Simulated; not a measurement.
# MgPd3: unfolded bands, part 2 of 2

Aim: the bands of MgPd3 unfolded onto the small cell's zone, to see what the superstructure does to them.

DFT, LDA, plane-wave PAW, default files, scalar-relativistic (the session's first sound run).

So far. Step 2 (Unfolding onto the small cell): At this lattice the functional leaves a pressure of -8.1 GPa, which narrows the bands against the functional's own equilibrium. At the Fermi level the DOS is 8.69 states/eV a cell, and on the broadened curves Pd 4d holds 87 % of the total there.

**3. With spin–orbit coupling**

This step: DFT, LDA, plane-wave PAW, default files, with spin-orbit coupling.

Spin–orbit coupling splits and shifts levels of heavy atoms, so the bands are solved again with spinors.

input.yaml

```yaml
crystal:
  lattice:
    - [-1.9653027398, 1.9653027398, 7.8962177233]
    - [1.9653027398, -1.9653027398, 7.8962177233]
    - [1.9653027398, 1.9653027398, -7.8962177233]
  atoms:
    - { symbol: Pd, position: [0.62533074, 0.62533074, 0.0] }
    - { symbol: Pd, position: [0.37466926, 0.37466926, 0.0] }
    - { symbol: Pd, position: [0.75, 0.25, 0.5] }
    - { symbol: Pd, position: [0.25, 0.75, 0.5] }
    - { symbol: Pd, position: [0.5, 0.0, 0.5] }
    - { symbol: Pd, position: [0.0, 0.5, 0.5] }
    - { symbol: Mg, position: [0.87642897, 0.87642897, 0.0] }
    - { symbol: Mg, position: [0.12357103, 0.12357103, 0.0] }
kpoints:
  mp_grid: { grid: [12, 12, 12] }
scf:
  occupations: { method: fermi_dirac, width: 0.05 }
  n_extra_bands: 22
hamiltonian:
  xc: lda
  pseudopotentials: { kind: paw_fr }
output:
  forces: true
  stress: true
  eigenstates:
    kpoints:
      - [0.0, 0.0, 0.0]
      - [0.04160492, -0.04160492, 0.04160492]
      - [0.08320983, -0.08320983, 0.08320983]
      - [0.12481475, -0.12481475, 0.12481475]
      - [0.16641967, -0.16641967, 0.16641967]
      - [0.20802458, -0.20802458, 0.20802458]
      # [... 46 more points ...]
      - [0.41604933, -0.41604933, -0.41753133]
      - [0.45765417, -0.45765417, -0.45913617]
    e_range: [-9.0, 4.0]
    unfold: { supercell_matrix: [[3, 1, -2], [1, 3, -2], [-2, -2, 3]] }
magnetization:
  noncollinear: true
  spin_orbit: true
```

On the command line:

```console
$ dft run input.yaml --threads 4 --pin off --max-ram 10240MiB --backend cpu --events-out ev --progress --plain --runs-dir out
```

Numbers of over 12 decimals in the logs are rounded to 6 here.

What it wrote:

```text
[...]
non-collinear run that drives no moment, with spin-orbit: no starting moment large enough to seed its density (crystal.atoms[].spin), no starting occupations that ask for one, no magnetisation constraint and no magnetic field, so the semilocal B_xc is pinned to zero
Crystal: 8 atoms, lattice volume = 121.994 Å³
Basis set: ecut = 420 eV, 2415 PW (Γ), FFT grids on a1+a3, a2+a3, a3
Bands: 150, of which v1, the nominal top of the filled ones, is band 128 counted from 1 (127 counted from 0)
Symmetry: 16 space group operations + 16 with time reversal
[...]
k-points: 163 of 1728
Projection manifold: j_resolved (fully-relativistic pseudo-atomic orbitals)
[...]
SCF iter   1: F=—  HF=-44904.101361 eV  |F-HF|=—  |Δ(HF+E_count)|=         —  Δρ=2.26e-1  dr2=7.95e1  dr2_m=0.00e0 (ungated)  ethr=3.10e-3  |M|=0.00e0 ∫|m|=0.00e0 μB  |m|>n=0.0e0 m-floor=0.0e0 τ_xc=0.0e0  β_m=0.30  ⟨swp⟩=7.3  Hψ=58479  notcnv=0  defer=762
[...]
spin=Noncollinear: Kerker preconditioning applied to the charge; magnetization (m_x, m_y, m_z) channels mix plain (no charge-response kernel on spin).
SCF iter   2: F=—  HF=-44890.894817 eV  |F-HF|=—  |Δ(HF+E_count)|=    1.32e1  Δρ=1.07e-1  dr2=1.93e1  dr2_m=0.00e0 (ungated)  ethr=3.10e-3  |M|=0.00e0 ∫|m|=0.00e0 μB  |m|>n=0.0e0 m-floor=0.0e0 τ_xc=0.0e0  β_m=0.43  ⟨swp⟩=3.0  Hψ=24806  notcnv=0  defer=1628
[...]
SCF iter  12: F=-44886.522472 eV  HF=-44886.522472 eV  |F-HF|=5.68e-9  |Δ(HF+E_count)|=   3.85e-8  Δρ=2.98e-6  dr2=1.15e-8  dr2_m=0.00e0 (ungated)  ethr=7.81e-11  |M|=0.00e0 ∫|m|=0.00e0 μB  |m|>n=0.0e0 m-floor=0.0e0 τ_xc=0.0e0  ⟨swp⟩=10.0  Hψ=49139  notcnv=0
SCF 1 converged in 12 iterations: F = -44886.522472 eV  dr2 = 1.15e-8
[...]
NSCF: frozen V_eff on 54 k-points
SCF converged after 12 iterations
Magnetization: |M| = 0.0000 μB,  M = (+0.0000, +0.0000, +0.0000) μB
Absolute magnetization: 0.0000 μB (∫|m|)
  site 0: m = (+0.0000, +0.0000, +0.0000) μB, |m| = 0.0000 μB  (R = 1.15 Å)
  site 1: m = (+0.0000, +0.0000, +0.0000) μB, |m| = 0.0000 μB  (R = 1.15 Å)
  site 2: m = (+0.0000, +0.0000, +0.0000) μB, |m| = 0.0000 μB  (R = 1.15 Å)
  site 3: m = (+0.0000, +0.0000, +0.0000) μB, |m| = 0.0000 μB  (R = 1.15 Å)
  site 4: m = (+0.0000, +0.0000, +0.0000) μB, |m| = 0.0000 μB  (R = 1.14 Å)
  site 5: m = (+0.0000, +0.0000, +0.0000) μB, |m| = 0.0000 μB  (R = 1.14 Å)
  site 6: m = (+0.0000, +0.0000, +0.0000) μB, |m| = 0.0000 μB  (R = 1.14 Å)
  site 7: m = (+0.0000, +0.0000, +0.0000) μB, |m| = 0.0000 μB  (R = 1.14 Å)
Free energy (F): -44886.522472 eV
[...]
Internal energy: -44886.456345 eV  (E = F + TS)
E sigma→0 (E₀):  -44886.489408 eV
Entropy (-TS):   -0.066127 eV (-8.266 meV/atom)
Fermi energy:    16.054209 eV
[...]
--- Forces (eV/Å), atoms counted from 1 ---
  atom   1  Pd     0.00000000     0.00000000     0.03760555
  atom   2  Pd    -0.00000000     0.00000000    -0.03760555
  atom   3  Pd     0.00000000     0.00000000     0.00000000
  atom   4  Pd    -0.00000000     0.00000000    -0.00000000
  atom   5  Pd    -0.00000000    -0.00000000    -0.00000000
  atom   6  Pd    -0.00000000    -0.00000000    -0.00000000
  atom   7  Mg     0.00000000    -0.00000000     0.00974207
  atom   8  Mg    -0.00000000     0.00000000    -0.00974207
  max |Σ_I F_I| component: 6.94e-18 eV/Å
--- Stress (GPa, compression-positive) ---
       -7.939731       0.000000       0.000000
        0.000000      -7.939731      -0.000000
        0.000000       0.000000      -8.328973
  P = ⅓ Tr σ = -8.0695 GPa (-80.695 kbar)
--- Band table (eV; the first three rows and the last of 163) ---
  k-point 0: bands = [... 124 lower, 15.7434, 15.7434, 16.3482, 16.3482, 16.4159, 16.4159, 18.5502, 18.5502, ... 18 higher]
  k-point 1: bands = [... 124 lower, 15.6225, 15.6225, 16.2104, 16.2104, 16.2312, 16.2312, 18.9245, 18.9245, ... 18 higher]
  k-point 2: bands = [... 124 lower, 15.5488, 15.5488, 16.0357, 16.0357, 16.1265, 16.1265, 19.0047, 19.0047, ... 18 higher]
  k-point 162: bands = [... 124 lower, 16.2211, 16.2211, 16.2941, 16.2941, 16.3638, 16.3638, 16.4495, 16.4495, ... 18 higher]
```

The job ended after 3.3 min (4 threads of Intel Xeon Platinum 8488C (Sapphire Rapids), shared host; peak memory 3.9 GiB; 13 min of CPU time).

Numbers from this step:

- free energy: -44886.5225 eV
- energy at zero smearing: -44886.4894 eV
- smearing term TS: 0.06613 eV
- Fermi energy: 16.05 eV
- pressure: -8.069 GPa

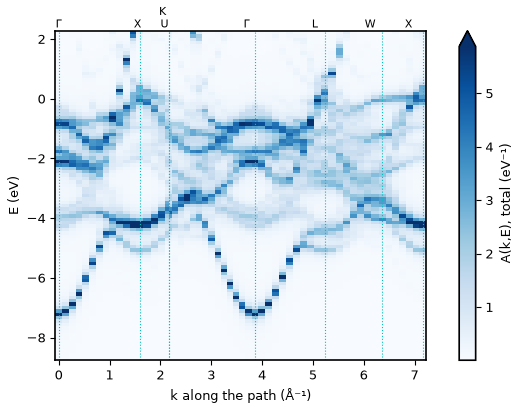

A(k,E), total over k along the path and E. Zero: Fermi level.

Peaks of A(k,E) at the labelled points: for each region the eleven nearest the zero at most, each over 6 % of that point's highest, and the highest may be left out; weight and spread sum the levels within three half widths or 0.3 eV, so near peaks share levels. Peaks of the spectral function, the first 40 of 60 rows:

```tsv
point	weight on	E (eV)	A (1/eV)	weight near the peak	rms spread of levels (eV)
Γ	total	-7.2	6.269	1.968	0
Γ	total	-4.28	1.578	0.753	0.139
Γ	total	-3.96	2.361	1.125	0.166
Γ	total	-3.7	1.33	0.973	0.132
Γ	total	-2.12	6.318	2.121	0.035
Γ	total	-1.74	4.478	1.241	0.014
Γ	total	-0.88	5.384	2.149	0.06
Γ	total	-0.32	1.383	0.507	0.114
X	total	-5.08	2.465	0.736	0
X	total	-4.22	7.27	2.797	0.059
X	total	-2	1.208	0.491	0.131
X	total	-1.72	0.767	0.629	0.195
X	total	-1.54	0.691	0.29	0.092
X	total	-0.94	1.191	0.325	0.014
X	total	-0.58	0.666	0.106	0.002
X	total	-0.08	4.579	1.757	0.08
X	total	0.26	2.899	1.666	0.131
X	total	0.38	3.039	1.666	0.131
U	total	-4.14	1.54	0.603	0.107
U	total	-3.7	4.242	2.471	0.151
U	total	-3.48	3.05	2.198	0.123
U	total	-2.82	1.179	0.304	0
U	total	-2.16	1.598	0.83	0.12
U	total	-2.06	1.761	0.794	0.104
U	total	-1.28	2.168	1.128	0.154
U	total	-0.96	3.128	1.405	0.14
U	total	-0.76	1.819	1.237	0.127
U	total	-0.38	1.965	0.616	0.085
U	total	-0.02	1.606	0.465	0.041
K	total	-3.3	2.056	0.601	0.047
K	total	-2.88	0.909	0.24	0.115
K	total	-2.5	1.198	0.351	0.069
K	total	-2.1	2.286	0.74	0.101
K	total	-1.36	2.705	1.265	0.112
K	total	-1.22	2.862	1.656	0.142
K	total	-1.04	2.462	1.509	0.148
K	total	-0.88	2.212	0.954	0.091
K	total	0	1.661	0.521	0.047
K	total	2.18	0.469	0.157	0.043
L	total	-2.82	2.889	1.537	0.162
```

Levels are drawn here with a half width of 0.1 eV, so heights of A(k,E) don't compare between steps with other widths.

**4. Other settings: kpoints.mp_grid.grid = [18, 18, 18]**

This step: DFT, LDA, plane-wave PAW, default files, scalar-relativistic; changed: kpoints.mp_grid.grid = [18, 18, 18].

Some settings are changed to see whether the read-outs move.

input.yaml

```yaml
crystal:
  lattice:
    - [-1.9653027398, 1.9653027398, 7.8962177233]
    - [1.9653027398, -1.9653027398, 7.8962177233]
    - [1.9653027398, 1.9653027398, -7.8962177233]
  atoms:
    - { symbol: Pd, position: [0.62533074, 0.62533074, 0.0] }
    - { symbol: Pd, position: [0.37466926, 0.37466926, 0.0] }
    - { symbol: Pd, position: [0.75, 0.25, 0.5] }
    - { symbol: Pd, position: [0.25, 0.75, 0.5] }
    - { symbol: Pd, position: [0.5, 0.0, 0.5] }
    - { symbol: Pd, position: [0.0, 0.5, 0.5] }
    - { symbol: Mg, position: [0.87642897, 0.87642897, 0.0] }
    - { symbol: Mg, position: [0.12357103, 0.12357103, 0.0] }
kpoints:
  mp_grid: { grid: [18, 18, 18] }
scf:
  occupations: { method: fermi_dirac, width: 0.05 }
  n_extra_bands: 11
hamiltonian:
  xc: lda
  pseudopotentials: { kind: paw }
output:
  forces: true
  stress: true
  eigenstates:
    kpoints:
      - [0.0, 0.0, 0.0]
      - [0.12481475, -0.12481475, 0.12481475]
      - [0.2496295, -0.2496295, 0.2496295]
      - [0.37444425, -0.37444425, 0.37444425]
      - [0.499259, -0.499259, 0.499259]
      - [-0.3124085, -0.1861115, 0.3109265]
      # [... 12 more points ...]
      - [0.24963, -0.24963, -0.251112]
      - [0.3744445, -0.3744445, -0.3759265]
    e_range: [-9.0, 4.0]
    unfold: { supercell_matrix: [[3, 1, -2], [1, 3, -2], [-2, -2, 3]] }
```

What it wrote:

```text
[...]
Crystal: 8 atoms, lattice volume = 121.994 Å³
Basis set: ecut = 420 eV, 2415 PW (Γ), FFT grids on a1+a3, a2+a3, a3
Bands: 75, of which v1, the nominal top of the filled ones, is band 64 counted from 1 (63 counted from 0)
Symmetry: 16 space group operations
[...]
k-points: 480 of 5832
[...]
SCF iter   1: F=—  HF=-44874.524926 eV  |F-HF|=—  |Δ(HF+E_count)|=         —  Δρ=1.50e-2  dr2=3.43e-1  ethr=1.77e-3  ⟨swp⟩=5.8  Hψ=128966  notcnv=0  defer=412
[...]
SCF iter   8: F=-44874.461677 eV  HF=-44874.461677 eV  |F-HF|=7.49e-9  |Δ(HF+E_count)|=   3.98e-8  Δρ=2.22e-6  dr2=1.12e-8  ethr=7.81e-11  ⟨swp⟩=8.7  Hψ=130521  notcnv=0
SCF 1 converged in 8 iterations: F = -44874.461677 eV  dr2 = 1.12e-8
[...]
SCF converged after 8 iterations
Free energy (F): -44874.461677 eV
[...]
Internal energy: -44874.395074 eV  (E = F + TS)
E sigma→0 (E₀):  -44874.428376 eV
Entropy (-TS):   -0.066603 eV (-8.325 meV/atom)
Fermi energy:    16.042366 eV
[...]
--- Forces (eV/Å), atoms counted from 1 ---
  atom   1  Pd     0.00000000     0.00000000     0.03447302
  atom   2  Pd    -0.00000000     0.00000000    -0.03447302
  atom   3  Pd     0.00000000    -0.00000000     0.00000000
  atom   4  Pd    -0.00000000     0.00000000    -0.00000000
  atom   5  Pd    -0.00000000     0.00000000     0.00000000
  atom   6  Pd    -0.00000000    -0.00000000    -0.00000000
  atom   7  Mg     0.00000000    -0.00000000     0.00903266
  atom   8  Mg    -0.00000000    -0.00000000    -0.00903266
  max |Σ_I F_I| component: 3.04e-18 eV/Å
--- Stress (GPa, compression-positive) ---
       -7.968870       0.000000       0.000000
        0.000000      -7.968870      -0.000000
        0.000000      -0.000000      -8.308810
  P = ⅓ Tr σ = -8.0822 GPa (-80.822 kbar)
--- Band table (eV; the first three rows and the last of 480) ---
  k-point 0: bands = [... 60 lower, 15.5541, 15.5541, 15.6853, 16.3383, 16.4040, 18.5627, 20.2451, 20.2451, ... 7 higher]
  k-point 1: bands = [... 60 lower, 15.4546, 15.5267, 15.6477, 16.2735, 16.3013, 18.7461, 20.0910, 20.1134, ... 7 higher]
  k-point 2: bands = [... 60 lower, 15.3660, 15.3787, 15.5074, 16.1053, 16.1685, 19.1205, 19.7000, 19.7972, ... 7 higher]
  k-point 479: bands = [... 60 lower, 16.0716, 16.0716, 16.2143, 16.2924, 16.3383, 16.4040, 18.6374, 18.6374, ... 7 higher]
```

Wall time 46 s (4 threads); peak memory 2.7 GiB.

Numbers from this step:

* free energy: -44874.4617 eV
* energy at zero smearing: -44874.4284 eV
* smearing term TS: 0.06660 eV
* Fermi energy: 16.04 eV
* pressure: -8.082 GPa

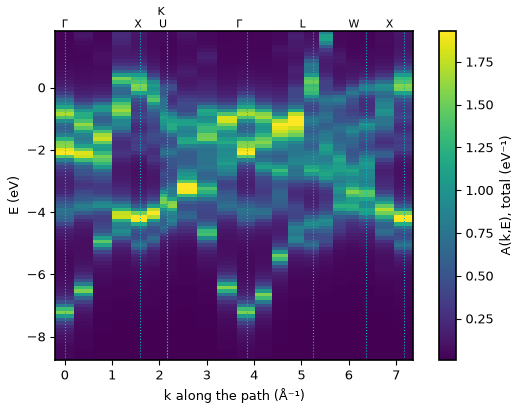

A(k,E), total over k along the path and E. Zero: Fermi level.

Peaks of A(k,E) at the labelled points: for each region the eleven nearest the zero at most, each over 6 % of that point's highest, and the highest may be left out; weight and spread sum the levels within three half widths or 0.3 eV, so near peaks share levels. Peaks of the spectral function:

```tsv
point	weight on	E (eV)	A (1/eV)	weight near the peak	rms spread of levels (eV)
Γ	total	-7.2	1.575	0.984	0
Γ	total	-3.96	0.754	0.706	0.212
Γ	total	-2.08	2.051	1.71	0.166
Γ	total	-0.84	1.686	1.321	0.171
X	total	-5.06	0.703	0.368	0
X	total	-4.18	2.172	1.403	0.046
X	total	-1.94	0.373	0.303	0.183
X	total	-1.62	0.358	0.304	0.187
X	total	-0.94	0.412	0.212	0.148
X	total	0.02	1.619	1.451	0.171
U	total	-4.48	0.662	0.574	0.247
U	total	-3.66	1.559	1.415	0.208
U	total	-2.8	0.449	0.163	0.115
U	total	-2.08	0.714	0.424	0.127
U	total	-0.98	1.121	1.301	0.324
U	total	-0.42	0.717	1.113	0.367
U	total	-0.06	0.544	0.527	0.208
K	total	-4.26	0.85	1.41	0.253
K	total	-3.76	1.659	1.669	0.328
K	total	-3.28	0.806	1.414	0.286
K	total	-2.48	0.524	0.588	0.289
K	total	-2.08	0.745	0.544	0.231
K	total	-1.24	1.211	1.152	0.209
K	total	0	0.486	0.272	0.102
L	total	-5.04	0.673	0.36	0.017
L	total	-4.4	0.938	0.638	0.099
L	total	-2.66	1.265	1.203	0.258
L	total	-2.28	0.873	1.2	0.305
L	total	-1.64	0.712	0.646	0.322
L	total	-1.06	0.803	0.679	0.257
L	total	-0.08	1.378	1.436	0.198
L	total	0.22	1.516	1.764	0.321
L	total	0.72	0.795	1.087	0.237
W	total	-3.98	1.167	1.143	0.28
W	total	-3.4	1.463	1.846	0.401
W	total	-2.82	0.908	1.272	0.382
W	total	-2.48	1.058	1.021	0.254
W	total	-1.22	1.022	0.738	0.209
W	total	-0.02	0.871	0.516	0
```

Levels are drawn here with a half width of 0.2 eV, so heights of A(k,E) don't compare between steps with other widths.

The free energy moves by 0.1 meV an atom against the base run.

**5. Summary of results**

| Property | Result |
| --- | --- |
| least gap of the main run, on its meshes and path | under 0.05 eV or none |
| weight of the stored levels near the edges (6 eV each way at most) held by levels of under half a state | 72 %, in 21.9 levels a point |
| strongest listed peak within 13 eV of the zero, at 1486.7 eV | 1.4 eV binding, mostly Pd 4d |
| strongest listed peak within 13 eV of the zero, at 21.2 eV | 1.4 eV binding, mostly Pd 4d |
| Pd 4d centre of the filled part | -2.45 eV (9.6 states an atom) |

**Reading.** In MgPd3, 7 % of the unfolded weight of the stored levels near the edges (6 eV each way at most) lies in levels of weight 0.8 or more, which follow one band of the small cell, and 72 % in levels under 0.5; close or degenerate levels can share a band's weight without a visible splitting, and the cell has no clear gap on its mesh. The structure comes from a computed Materials Project entry, not from a measurement. The small cell is a construct: the lattice that results if the sites told apart by the superstructure are taken as alike. No such crystal need exist. Point labels of the unfolded spectra are those of the small cell's ideal zone; band tables of other cells use their own zones, and a strained cell shifts the points a little. In an ordered cell, fractional weights come from the new period, which folds the small cell's bands onto each other and mixes them.

[Logs are printed without paths, hosts, clocks, repeated set-up lines and the standing remarks that a program may print on its own settings, such as how far it seeks lower states.]

[Hosts, paths, dates, database ids (printed as entryN), source tags and the programs' standing remarks are cut or masked in the printed files.]

[Maps of the electrostatic potential energy from the program leave out the sawtooth potential of an applied field or a dipole correction, so their vacuum need not be flat; work functions include it.]
